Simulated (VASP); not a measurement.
# Where the states of InAgTe₂ lie

InAgTe₂ (space group I4̄2d, No. 122); a = 6.512 Å and c = 12.819 Å. Calculated in VASP with the r²SCAN functional (7 × 7 × 7 k-points). Projections count the spheres around the atoms, so they don't add up to the total; percentages are shares of the projected part. Zero is the top of the valence band.

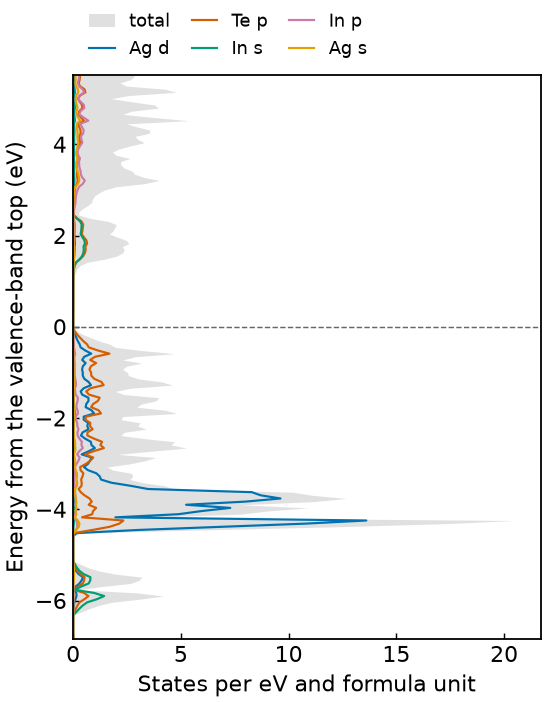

## Read from the plot

1. Where in the plot is the highest peak of filled states, and what makes it?
2. What are the lowest empty states made of?
3. Which shell gives the states between −6.2 and −5.2 eV, and how many electrons per formula unit do they hold?
4. What are the highest filled states made of?

## Answers

1. Near −4.2 eV; mainly Ag d (80 %) with Te p (15 %).
2. A mix of Te p (42 %) and In s (36 %), counted over 1.5 eV from the edge.
3. A mix of In s (50 %), Te p (28 %) and Ag d (13 %); 2 electrons.
4. A mix of Te p (59 %) and Ag d (30 %), counted over the uppermost 1 eV.

r²SCAN as a rule gives too small a gap. Spin–orbit coupling is left out; with Te and In it would split and shift some states. The cell's volume is 3 % above the measured one.

Run time: 18 min on 4 MPI ranks of AMD EPYC 7R43 (Zen 3), shared host (VASP, SCF and DOS, r2SCAN, InAgTe2, 8 atoms, k-mesh 7×7×7, cutoff 400 eV).
